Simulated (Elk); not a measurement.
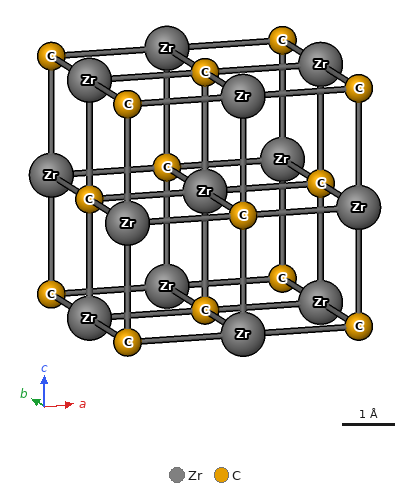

**Figure 1.** The structure as given in the input (ball-and-stick view of the cell 4 times as large as that of the calculation, set on its symmetry axes, seen slightly off an axis). Near neighbours in the crystal (not all of them lie inside the picture): Zr has 6 C at 2.37 Å; C has 6 Zr at 2.37 Å.

Single-point calculation of ZrC

ZrC (Fm-3m, 2 atoms in the cell), computed with DFT, PBEsol, all-electron APW+lo, Dirac cores, scalar-relativistic bands; ground state, no spin polarisation (Elk 11.2.3 (patched build)).

The structure derives from an entry of the Crystallography Open Database.

## Standard output
```
┌─────────────────────────────────┐
│ Elk code version 11.2.3 started │
└─────────────────────────────────┘

Info(readinput): the functional depends on the density's gradient
 twice the muffin-tin radial points are taken where nrmtscf is not given

┌──────────────────┐
│ Current task : 0 │
└──────────────────┘

Info(findsymcrys): atomic basis shift (lattice) :
  0.5000000000      0.5000000000      0.5000000000
See GEOMETRY.OUT for new atomic positions

┌──────────────────┐
│ Elk code stopped │
└──────────────────┘
```

## INFO.OUT (set-up, first and last loops)
```
┌─────────────────────────┐
│ Elk code version 11.2.3 │
└─────────────────────────┘

All units are atomic (Hartree, Bohr, etc.)

┌─────────────────────────────────────────────────┐
│ Ground-state run starting from atomic densities │
└─────────────────────────────────────────────────┘

Lattice vectors :
   0.000000000       4.469202285       4.469202285
   4.469202285       0.000000000       4.469202285
   4.469202285       4.469202285       0.000000000

Reciprocal lattice vectors :
 -0.7029425954      0.7029425954      0.7029425954
  0.7029425954     -0.7029425954      0.7029425954
  0.7029425954      0.7029425954     -0.7029425954

Unit cell volume      :    178.5336287
Brillouin zone volume :    1.389375298

Muffin-tin inner radius fraction :   0.1000000000E-01

Nuclei treated as point charges

Species : 1 (Zr)
 parameters loaded from : Zr.in
 name : zirconium
 nuclear charge    :   -40.00000000
 electronic charge :    40.00000000
 atomic mass :    166291.1793
 muffin-tin radius :    2.420000000
 number of radial points in muffin-tin :    897
 inner part over the whole radius :   0.9613552741E-02
 number on inner part of muffin-tin    :    641
 approximate nuclear radius :   0.8202877663E-04
 number of mesh points to nuclear radius :    330
 atomic positions (lattice), magnetic fields (Cartesian) :
  1 :   0.00000000  0.00000000  0.00000000    0.00000000  0.00000000  0.00000000

Species : 2 (C)
 parameters loaded from : C.in
 name : carbon
 nuclear charge    :   -6.000000000
 electronic charge :    6.000000000
 atomic mass :    21894.16674
 muffin-tin radius :    1.680000000
 number of radial points in muffin-tin :    449
 inner part over the whole radius :   0.9376659412E-02
 number on inner part of muffin-tin    :    309
 approximate nuclear radius :   0.4747601631E-04
 number of mesh points to nuclear radius :    135
 atomic positions (lattice), magnetic fields (Cartesian) :
  1 :   0.50000000  0.50000000  0.50000000    0.00000000  0.00000000  0.00000000

Total number of atoms per unit cell :    2
Total muffin-tin volume :    79.22728059
 ratio of muffin-tin to unit cell volume :   0.4437667076

Spin treatment :
 spin-unpolarised

Number of Bravais lattice symmetries :   48
Number of crystal symmetries         :   48
Crystal has inversion symmetry
Real symmetric eigensolver will be used

k-point grid :     10    10    10
k-point offset :    0.000000000       0.000000000       0.000000000
k-point set is reduced with full crystal symmetry group
Total number of k-points :       47

Muffin-tin radius times maximum |G+k| :    7.500000000
 using average radius
Maximum |G+k| for APW functions       :    3.658536585
Maximum (1/2)|G+k|²                   :    6.692444973
Maximum |G| for potential and density :    14.00000000
Constant for pseudocharge density :    8
 order of it for each species :   15  15
 order of it for pair densities of each species (exact exchange by exxq0 0: 16) :   15   6
Radial integration step length :    4

G-vector grid sizes :     30    30    30
Number of G-vectors :     8363

Maximum angular momentum used for
 APW functions            :    9
 outer part of muffin-tin :    7
 inner part of muffin-tin :    2

Total nuclear charge    :   -46.00000000
Total core charge       :    30.00000000
Total valence charge    :    16.00000000
Total excess charge     :    0.000000000
Total electronic charge :    46.00000000

Effective Wigner radius, rₛ :   0.9748950464

Number of empty states         :     10
Total number of valence states :     19
Total number of core states    :     30

Third-order local-orbitals added for an l without core states : T
Total number of local-orbitals :     21

Exchange-correlation functional :     22     0     0
 PBEsol, Phys. Rev. Lett. 100, 136406 (2008)
 gradient requirement :    1
 generalised gradient approximation (GGA)

Smearing type :    3
 Fermi-Dirac
Smearing width :   0.1000000000E-02
Effective electronic temperature (K) :    315.7750248

Mixing type :    3
 Broyden mixing, J. Phys. A: Math. Gen. 17, L317 (1984)

Kohn-Sham potential initialised from atomic data

┌──────────────────────────────┐
│ Self-consistent loop started │
└──────────────────────────────┘

┌─────────────────┐
│ Loop number : 1 │
└─────────────────┘

Energies :
 Fermi                       :     0.20867009131454
 sum of occupied eigenvalues :     -2148.6782586955
 electron kinetic            :      3752.0471334747
 core electron kinetic       :      3679.4165596132
 Coulomb                     :     -7270.1819434891
 Coulomb potential           :     -5748.4448258231
 nuclear-nuclear             :     -448.84442485237
 electron-nuclear            :     -7903.2878762275
 Hartree                     :      1081.9503575907
 Madelung                    :     -4395.9595305776
 xc potential                :     -152.28056634712
 exchange                    :     -114.96712496997
 correlation                 :     -2.5580158460321
 electron entropic           :    -0.22287456352530E-04
 total energy                :     -3635.6599731178

Charges :
 core                        :    30.00000000
 valence                     :    16.00000000
 interstitial                :    3.407161917
 muffin-tins (core leakage)
  species : 1 (Zr)
   atom 1                    :    37.03488816     (  0.9883545104E-05)
  species : 2 (C)
   atom 1                    :    5.557949924     (  0.9892633842E-05)
 total in muffin-tins        :    42.59283808
 total calculated charge     :    45.99940898
 total charge                :    46.00000000
 error                       :   0.5910235764E-03

[... loops left out ...]

┌──────────────────┐
│ Loop number : 17 │
└──────────────────┘

Energies :
 Fermi                       :     0.39087911302005
 sum of occupied eigenvalues :     -2144.4091849973
 electron kinetic            :      3754.2686981748
 core electron kinetic       :      3679.4398206339
 Coulomb                     :     -7271.9486858099
 Coulomb potential           :     -5744.4077765265
 nuclear-nuclear             :     -448.84442485237
 electron-nuclear            :     -7910.9714100793
 Hartree                     :      1087.8671491217
 Madelung                    :     -4399.7447975467
 xc potential                :     -154.27010664561
 exchange                    :     -114.94881425949
 correlation                 :     -2.5719812740694
 electron entropic           :    -0.21275464934064E-04
 total energy                :     -3635.2008044441

Charges :
 core                        :    30.00000000
 valence                     :    16.00000000
 interstitial                :    3.572040214
 muffin-tins (core leakage)
  species : 1 (Zr)
   atom 1                    :    37.57475905     (  0.9283363926E-05)
  species : 2 (C)
   atom 1                    :    4.853200733     (  0.1006988411E-04)
 total in muffin-tins        :    42.42795979
 total calculated charge     :    45.99954877
 total charge                :    46.00000000
 error                       :   0.4512268417E-03

┌──────────────────────────────┐
│ Self-consistent loop stopped │
└──────────────────────────────┘

Wrote STATE.OUT
```

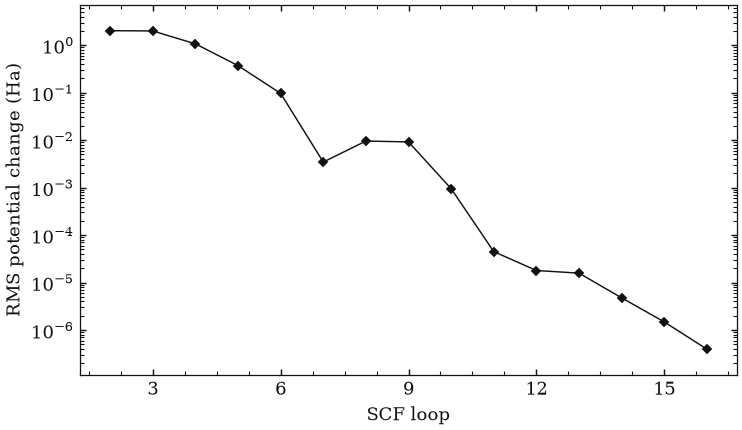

**Figure 2.** Convergence of the self-consistent field: RMS potential change against the SCF loop. The residual comes down, with one marked jump up, by a factor of about 3, at step 8.

This output came from the following input.

## Input (elk.in)
```
tasks
  0

xctype
  22

rgkmax
  7.5

gmaxvr
  14.0

lmaxapw
  9

lmaxo
  7

lmaxi
  2

nrmtscf
  1.5

lradstp
  4

nempty
  5

epspot
  1e-06

epsengy
  0.0001

maxscl
  150

swidth
  0.001

sppath
  './'

avec
  0.00000000000 4.46920228474 4.46920228474
  4.46920228474 0.00000000000 4.46920228474
  4.46920228474 4.46920228474 0.00000000000

atoms
  2
  'Zr.in'
  1
  0.500000000000 0.500000000000 0.500000000000   0.000 0.000 0.000
  'C.in'
  1
  0.000000000000 0.000000000000 0.000000000000   0.000 0.000 0.000

ngridk
  10 10 10
```

Launched with:
```bash
OMP_NUM_THREADS=1 elk
```

## Results in brief

| quantity | value |
| --- | --- |
| outcome | converged |
| space group (tolerance 0.01 Å) | Fm-3m (225) |
| total energy | −3635.200804 hartree |
| Fermi energy | 0.390879 hartree |
| hardware | 1 thread of AMD EPYC (Zen 3), 32 GiB of memory available, shared host |
| wall time | 13 s |
| peak memory | 0.06 GiB |
